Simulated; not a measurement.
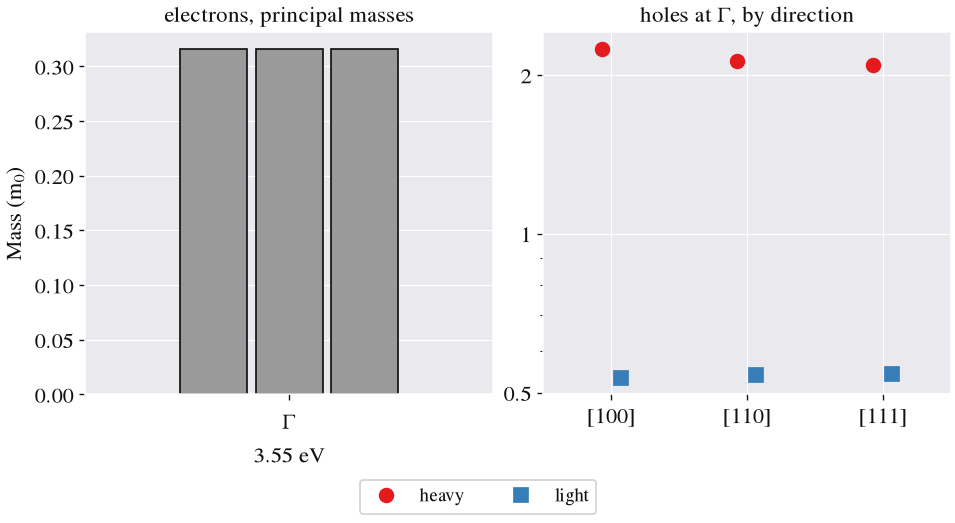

Effective masses at the band extrema of rocksalt KI, space group Fm-3m, 2 atoms in the primitive cell, in a cell relaxed beforehand (cubic a = 7.005 Å), in units of the free-electron mass, from finite differences of the levels. Left, the three principal masses of each conduction valley, with its energy above the valence top; right, the masses of the bands that meet at the valence top. Each mass comes from the mean inverse mass of a pair of spin states, which spin-orbit coupling splits away from the extremum where the crystal has no centre of inversion.

Level of theory: PBEsol, all-electron LAPW, spin-orbit coupling, no magnetisation, 6×6×6 k mesh, fixed occupations.

What are the masses of the lowest valley?

It lies at Γ, 3.55 eV above the valence top, and is isotropic with m* = 0.316.

How do the hole masses depend on direction?

Along [100] 2.24 and 0.533; along [110] 2.13 and 0.54; along [111] 2.09 and 0.542. In the Luttinger form that is γ1 = 1.16, γ2 = 0.36 and γ3 = 0.34.

Not shown: a further valence band at Γ, 1.042 eV under the top.

LDA, GGA and most meta-GGA functionals understate gaps. An understated gap makes light masses too light.

Time and hardware: a run of the calculation behind this (2 atoms in its input) took 17 s of wall time on one thread of Intel Xeon Platinum 8488C (Sapphire Rapids), with a peak memory of 0.37 GiB. Command: `dft run input.yaml --threads 1 --pin off --max-ram 3072MiB --backend cpu --events-out ev --progress --plain --runs-dir out`. The host was shared, and the program was a development build.
